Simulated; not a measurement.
# Run report: Cu2H2, molecular dynamics

- system: Cu2H2
- method: RKS r2SCAN-d4/6-31G*

The geometry comes from this level: PBE0-D4/def2-TZVP. Figures and captions count atoms from 1; the log counts them from 0 in places.

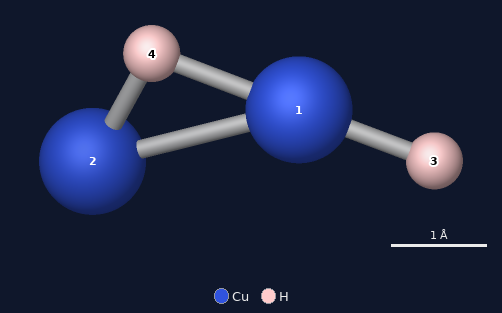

Figure 1. The structure as given in the input (ball-and-stick view, seen at a tilt; atoms are numbered from 1 in the order of the input). Sticks mark near contacts.

Key numbers

| quantity | value |
| --- | --- |
| outcome | finished |
| mean temperature over the second half | 478 K |
| trajectory | 15 steps, 15 fs |
| ensemble | nvt_nose_hoover |
| temperature in the input | 1500 K |
| time step | 1 fs |
| potential energy (last step) | −89293.9464 eV |
| mean-field energy (last step) | −89293.9334 eV |
| dispersion energy (last step) | −0.0129 eV |
| SCF solution under orbital rotations (last step) | stable |
| largest force (length of the vector) (last step) | 2.628 eV/Å |
| dipole moment (last step) | 4.07 D |
| hardware | 4 threads of Intel Xeon @ 2.50GHz, 180 GiB of memory available, shared host |
| wall time | 28 s (CPU time 98 s) |
| peak memory | 0.26 GiB |

Notes

So short a trajectory is not equilibrated. The temperature stays far from the 1500 K of the thermostat over the second half: the run isn't equilibrated.

Input
```yaml
crystal:
  periodic: [false, false, false]
  atoms:
    - {symbol: Cu, position_ang: [0.382688, -0.055251, -0.487751]}
    - {symbol: Cu, position_ang: [-1.148009, 0.103264, 1.341220]}
    - {symbol: H, position_ang: [0.479393, -0.710033, -1.860499]}
    - {symbol: H, position_ang: [0.285927, 0.662020, 1.007030]}
basis:
  gaussian: {orbitals: "6-31G*"}
hamiltonian: {xc: {name: r2SCAN}, dispersion: d4}
md: {timestep: 1 fs, n_steps: 15, ensemble: nvt_nose_hoover, temperature: 1500, initial_velocities: maxwell_boltzmann, seed: 526}
scf: {omitted_lower_state_checks: [starts]}
```

Launched with:
```bash
dft run in.yaml --threads 4 --pin off --events-out ev --progress --plain --max-ram 3916MiB
```

Output
```
Functional definition: r2SCAN
  name "r2SCAN"
  cite "Furness, Kaplan, Ning, Perdew & Sun, J. Phys. Chem. Lett. 11, 8208 (2020) doi:10.1021/acs.jpclett.0c02405"
  cite "Furness, Kaplan, Ning, Perdew & Sun, J. Phys. Chem. Lett. 11, 9248 (2020) doi:10.1021/acs.jpclett.0c03077"
  parent r2scan
  parameter k0 = 0.174
  parameter k1 = 0.065
  parameter a1 = 4.9479
  exchange = r2scan_x(k0 = k0, k1 = k1, a1 = a1)
  correlation = r2scan_c
these checks for a lower state are left out or cut short: starts
820 factors; their error is unknown
mean field evaluation 1: about -89288.9770 eV, gradient 6.2e1 eV
mean field evaluation 2: about -88417.1006 eV, gradient 4.6e2 eV
mean field evaluation 4: about -89289.7430 eV, gradient 5.9e1 eV
mean field evaluation 8: about -89294.2024 eV, gradient 2.1e0 eV
mean field evaluation 16: about -89294.2064 eV, gradient 1.5e-3 eV
mean field -89294.20635529 eV, -3281.5015577701 hartree, gradient 2.2e-5 eV, S^2 0.000000; 0 other end points of the search recorded, 0 dependent functions left out
the calculation of the forces begins
reference -89294.20636717 eV, -3281.5015582065 hartree; 30, 30 occupied and 46, 46 virtual orbitals, 820 factors
md step     0: t =     0.00 fs  T =  1500.0 K  F+E_penalty+E_count = -89294.21902140 eV  E_kin = 0.387780 eV  conserved = -89293.83124140 eV  (30 SCF iters)
these checks for a lower state are left out or cut short: starts, cluster_reference, orbital_swaps, neighbouring_geometries, increment
820 factors; their error is unknown
mean field -89294.18242557 eV, -3281.5006783689 hartree, gradient 2.1e-5 eV, S^2 0.000000; 0 other end points of the search recorded, 0 dependent functions left out
[... from here on the field's lines of each further geometry are left out, up to the last ...]
md step     1: t =     1.00 fs  T =  1407.2 K  F+E_penalty+E_count = -89294.19512672 eV  E_kin = 0.363781 eV  conserved = -89293.83134595 eV  (32 SCF iters, 3 dispersion substeps)
md step     2: t =     2.00 fs  T =  1246.2 K  F+E_penalty+E_count = -89294.15282517 eV  E_kin = 0.322156 eV  conserved = -89293.83067516 eV  (33 SCF iters, 3 dispersion substeps)
md step     3: t =     3.00 fs  T =  1056.8 K  F+E_penalty+E_count = -89294.10261933 eV  E_kin = 0.273201 eV  conserved = -89293.82943878 eV  (32 SCF iters, 3 dispersion substeps)
md step     4: t =     4.00 fs  T =   905.8 K  F+E_penalty+E_count = -89294.06271544 eV  E_kin = 0.234164 eV  conserved = -89293.82859856 eV  (32 SCF iters, 3 dispersion substeps)
md step     5: t =     5.00 fs  T =   836.6 K  F+E_penalty+E_count = -89294.04516927 eV  E_kin = 0.216289 eV  conserved = -89293.82896916 eV  (32 SCF iters, 3 dispersion substeps)
md step     6: t =     6.00 fs  T =   830.5 K  F+E_penalty+E_count = -89294.04471178 eV  E_kin = 0.214711 eV  conserved = -89293.83014806 eV  (32 SCF iters, 3 dispersion substeps)
md step     7: t =     7.00 fs  T =   825.6 K  F+E_penalty+E_count = -89294.04423779 eV  E_kin = 0.213431 eV  conserved = -89293.83103213 eV  (32 SCF iters, 3 dispersion substeps)
md step     8: t =     8.00 fs  T =   771.7 K  F+E_penalty+E_count = -89294.03025666 eV  E_kin = 0.199502 eV  conserved = -89293.83107349 eV  (32 SCF iters, 3 dispersion substeps)
md step     9: t =     9.00 fs  T =   662.5 K  F+E_penalty+E_count = -89294.00136172 eV  E_kin = 0.171276 eV  conserved = -89293.83050651 eV  (32 SCF iters, 3 dispersion substeps)
md step    10: t =    10.00 fs  T =   527.1 K  F+E_penalty+E_count = -89293.96553977 eV  E_kin = 0.136257 eV  conserved = -89293.82980512 eV  (32 SCF iters, 3 dispersion substeps)
md step    11: t =    11.00 fs  T =   405.0 K  F+E_penalty+E_count = -89293.93335768 eV  E_kin = 0.104696 eV  conserved = -89293.82927910 eV  (32 SCF iters, 3 dispersion substeps)
md step    12: t =    12.00 fs  T =   327.9 K  F+E_penalty+E_count = -89293.91307587 eV  E_kin = 0.084761 eV  conserved = -89293.82902134 eV  (29 SCF iters, 3 dispersion substeps)
md step    13: t =    13.00 fs  T =   312.1 K  F+E_penalty+E_count = -89293.90890287 eV  E_kin = 0.080689 eV  conserved = -89293.82901105 eV  (29 SCF iters, 3 dispersion substeps)
md step    14: t =    14.00 fs  T =   358.9 K  F+E_penalty+E_count = -89293.92108418 eV  E_kin = 0.092774 eV  conserved = -89293.82921620 eV  (29 SCF iters, 3 dispersion substeps)
the calculation of the forces begins
reference -89293.93343339 eV, -3281.4915280750 hartree; 30, 30 occupied and 46, 46 virtual orbitals, 820 factors
these checks for a lower state are left out or cut short: starts
820 factors; their error is unknown
mean field -89293.93342182 eV, -3281.4915276501 hartree, gradient 5.1e-5 eV, S^2 0.000000; 0 other end points of the search recorded, 0 dependent functions left out
the calculation of the forces begins
reference -89293.93343339 eV, -3281.4915280750 hartree; 30, 30 occupied and 46, 46 virtual orbitals, 820 factors
md step    15: t =    15.00 fs  T =   455.6 K  F+E_penalty+E_count = -89293.94634602 eV  E_kin = 0.117771 eV  conserved = -89293.82962997 eV  (13 SCF iters, 3 dispersion substeps)
```

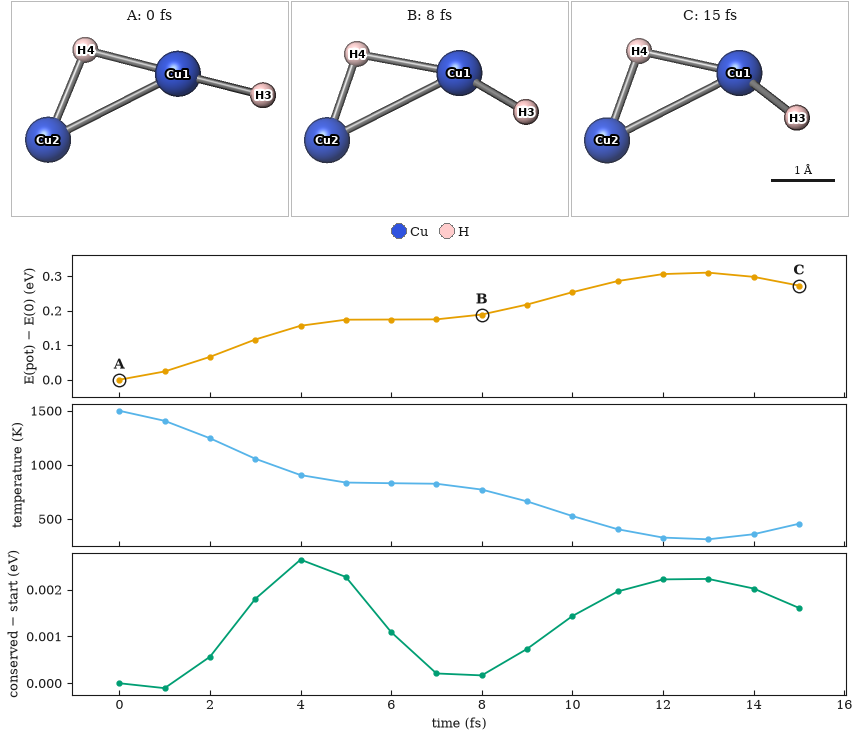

Figure 2. Frames of the molecular dynamics (ball-and-stick, seen at a tilt) above the curves, on which the letters mark them. The trajectory kept here has 16 frames over 15 fs. The temperature starts at 1500 K, ranges from 312 to 1500 K and averages 478 K over the second half. The potential energy ends 0.273 eV above its first value. The conserved quantity stays within 0.0027 eV. After an unweighted best fit of the last frame on the first, the root-mean-square displacement is 0.21 Å.

```
Total energy: -89293.94635759 eV, -3281.4920030307 hartree
Atom 0 at     0.403700    -0.043876    -0.506363 Å, force    -2.069586    -0.718228     1.452571 eV/Å
Atom 1 at    -1.163174     0.102380     1.353327 Å, force     1.641086     0.024921    -1.675366 eV/Å
Atom 2 at     0.076962    -1.141054    -1.608683 Å, force     0.469803     0.814828     0.582383 eV/Å
Atom 3 at     0.319731     0.431638     1.165295 Å, force    -0.041303    -0.121520    -0.359588 eV/Å
Dipole moment:    -0.396371     0.302509     0.685223 e Å
Checks for a lower state left out: starts
```

Trajectory as extended XYZ (Å, eV, eV/Å), 16 frames, from step=0 to step=15
```
4
Properties=species:S:1:pos:R:3:forces:R:3 step=0 time_fs=0.0 energy=-89294.21902 temperature=1500.0
Cu    0.3827   -0.0553   -0.4878   -1.5494   0.0281   1.5932
Cu   -1.1480    0.1033    1.3412    1.8686   0.0316  -1.7938
H     0.4794   -0.7100   -1.8605    0.0579   0.1568   0.2482
H     0.2859    0.6620    1.0070   -0.3771  -0.2165  -0.0476
4
Properties=species:S:1:pos:R:3:forces:R:3 step=1 time_fs=1.0 energy=-89294.19513 temperature=1407.2
Cu    0.3860   -0.0549   -0.4916   -1.6184   0.2563   2.0818
Cu   -1.1507    0.1033    1.3439    1.8688   0.0247  -1.8020
H     0.4408   -0.7260   -1.8108    0.1005  -0.0698  -0.2169
H     0.2852    0.6536    1.0301   -0.3509  -0.2112  -0.0629
4
Properties=species:S:1:pos:R:3:forces:R:3 step=2 time_fs=2.0 energy=-89294.15282 temperature=1246.2
Cu    0.3890   -0.0545   -0.4950   -1.6599   0.5190   2.5741
Cu   -1.1530    0.1033    1.3462    1.8382   0.0101  -1.7997
H     0.4031   -0.7426   -1.7632    0.1193  -0.3376  -0.7032
H     0.2810    0.6431    1.0525   -0.2976  -0.1915  -0.0711
4
Properties=species:S:1:pos:R:3:forces:R:3 step=3 time_fs=3.0 energy=-89294.10262 temperature=1056.8
Cu    0.3918   -0.0540   -0.4981   -1.6726   0.7614   2.9705
Cu   -1.1551    0.1033    1.3483    1.7754  -0.0118  -1.7872
H     0.3666   -0.7624   -1.7222    0.1125  -0.5874  -1.1008
H     0.2740    0.6309    1.0742   -0.2153  -0.1622  -0.0825
4
Properties=species:S:1:pos:R:3:forces:R:3 step=4 time_fs=4.0 energy=-89294.06271 temperature=905.8
Cu    0.3943   -0.0534   -0.5008   -1.6702   0.9029   3.1594
Cu   -1.1569    0.1033    1.3502    1.6813  -0.0401  -1.7662
H     0.3312   -0.7879   -1.6919    0.0932  -0.7352  -1.2874
H     0.2650    0.6170    1.0952   -0.1043  -0.1276  -0.1058
4
Properties=species:S:1:pos:R:3:forces:R:3 step=5 time_fs=5.0 energy=-89294.04517 temperature=836.6
Cu    0.3965   -0.0526   -0.5030   -1.6775   0.8801   3.0846
Cu   -1.1585    0.1033    1.3517    1.5611  -0.0732  -1.7397
H     0.2967   -0.8203   -1.6738    0.0854  -0.7159  -1.2000
H     0.2549    0.6020    1.1151    0.0310  -0.0911  -0.1449
4
Properties=species:S:1:pos:R:3:forces:R:3 step=6 time_fs=6.0 energy=-89294.04471 temperature=830.5
Cu    0.3985   -0.0517   -0.5046   -1.7138   0.6914   2.7913
Cu   -1.1598    0.1033    1.3530    1.4255  -0.1079  -1.7115
H     0.2629   -0.8597   -1.6673    0.1083  -0.5280  -0.8830
H     0.2452    0.5860    1.1337    0.1799  -0.0555  -0.1968
4
Properties=species:S:1:pos:R:3:forces:R:3 step=7 time_fs=7.0 energy=-89294.04424 temperature=825.6
Cu    0.4003   -0.0507   -0.5059   -1.7800   0.3970   2.3959
Cu   -1.1609    0.1033    1.3541    1.2913  -0.1393  -1.6855
H     0.2302   -0.9041   -1.6692    0.1634  -0.2334  -0.4563
H     0.2372    0.5696    1.1503    0.3252  -0.0243  -0.2541
4
Properties=species:S:1:pos:R:3:forces:R:3 step=8 time_fs=8.0 energy=-89294.03026 temperature=771.7
Cu    0.4018   -0.0497   -0.5068   -1.8624   0.0757   2.0113
Cu   -1.1618    0.1033    1.3549    1.1790  -0.1616  -1.6648
H     0.1991   -0.9508   -1.6754    0.2373   0.0877  -0.0380
H     0.2323    0.5529    1.1646    0.4460  -0.0017  -0.3085
4
Properties=species:S:1:pos:R:3:forces:R:3 step=9 time_fs=9.0 energy=-89294.00136 temperature=662.5
Cu    0.4030   -0.0486   -0.5074   -1.9441  -0.2147   1.7032
Cu   -1.1625    0.1032    1.3554    1.1088  -0.1694  -1.6514
H     0.1702   -0.9966   -1.6820    0.3135   0.3763   0.3023
H     0.2316    0.5361    1.1759    0.5218   0.0078  -0.3542
4
Properties=species:S:1:pos:R:3:forces:R:3 step=10 time_fs=10.0 energy=-89293.96554 temperature=527.1
Cu    0.4039   -0.0476   -0.5078   -2.0135  -0.4467   1.4903
Cu   -1.1631    0.1031    1.3557    1.0947  -0.1599  -1.6456
H     0.1443   -1.0388   -1.6858    0.3804   0.6046   0.5435
H     0.2360    0.5195    1.1838    0.5384   0.0020  -0.3882
4
Properties=species:S:1:pos:R:3:forces:R:3 step=11 time_fs=11.0 energy=-89293.93336 temperature=405.0
Cu    0.4045   -0.0467   -0.5079   -2.0648  -0.6149   1.3645
Cu   -1.1635    0.1030    1.3557    1.1397  -0.1342  -1.6463
H     0.1221   -1.0753   -1.6843    0.4323   0.7670   0.6915
H     0.2455    0.5028    1.1880    0.4929  -0.0179  -0.4098
4
Properties=species:S:1:pos:R:3:forces:R:3 step=12 time_fs=12.0 energy=-89293.91308 temperature=327.9
Cu    0.4048   -0.0458   -0.5078   -2.0966  -0.7233   1.3099
Cu   -1.1637    0.1029    1.3555    1.2349  -0.0968  -1.6516
H     0.1040   -1.1044   -1.6762    0.4678   0.8672   0.7606
H     0.2597    0.4860    1.1883    0.3939  -0.0471  -0.4188
4
Properties=species:S:1:pos:R:3:forces:R:3 step=13 time_fs=13.0 energy=-89293.90890 temperature=312.1
Cu    0.4047   -0.0450   -0.5075   -2.1084  -0.7769   1.3117
Cu   -1.1637    0.1027    1.3550    1.3632  -0.0541  -1.6595
H     0.0903   -1.1253   -1.6608    0.4865   0.9094   0.7627
H     0.2777    0.4687    1.1845    0.2588  -0.0785  -0.4148
4
Properties=species:S:1:pos:R:3:forces:R:3 step=14 time_fs=14.0 energy=-89293.92108 temperature=358.9
Cu    0.4044   -0.0444   -0.5071   -2.1000  -0.7767   1.3605
Cu   -1.1636    0.1025    1.3543    1.5044  -0.0121  -1.6680
H     0.0813   -1.1374   -1.6381    0.4878   0.8938   0.7036
H     0.2982    0.4507    1.1768    0.1078  -0.1051  -0.3961
4
Properties=species:S:1:pos:R:3:forces:R:3 step=15 time_fs=15.0 energy=-89293.94635 temperature=455.6
Cu    0.4037   -0.0439   -0.5064   -2.0696  -0.7182   1.4526
Cu   -1.1632    0.1024    1.3533    1.6411   0.0249  -1.6754
H     0.0770   -1.1411   -1.6087    0.4698   0.8148   0.5824
H     0.3197    0.4316    1.1653   -0.0413  -0.1215  -0.3596
```
